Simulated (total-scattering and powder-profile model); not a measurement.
# Ripples and resolution in the pair distribution function of K₃MnH₅

K₃MnH₅ (space group I4/mcm, No. 140), with a = 7.658 Å and c = 11.623 Å (computed by DFT). G(r) was computed from the structure for neutrons, with the data cut at Q = 12, 16 and 40 Å⁻¹.

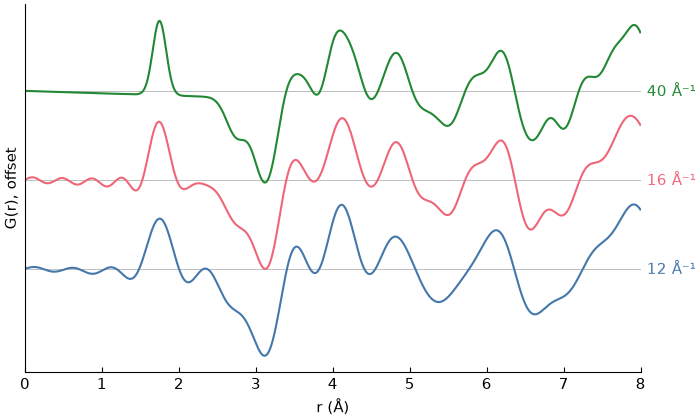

Two distances can be told apart only if they differ by about π/Q_max, which is 0.26 Å at 12 Å⁻¹ and 0.08 Å at 40 Å⁻¹. Thermal motion sets another limit: the pairs at the first distance alone give a peak about 0.20 Å wide, however far the data go. The cut also leaves ripples around every peak, with a period of about 2π/Q_max, 0.52 Å in the lowest curve. They are no distances, though they look like small peaks. The structure is taken as given: this run doesn't tell whether it is the form that the compound takes at room conditions.
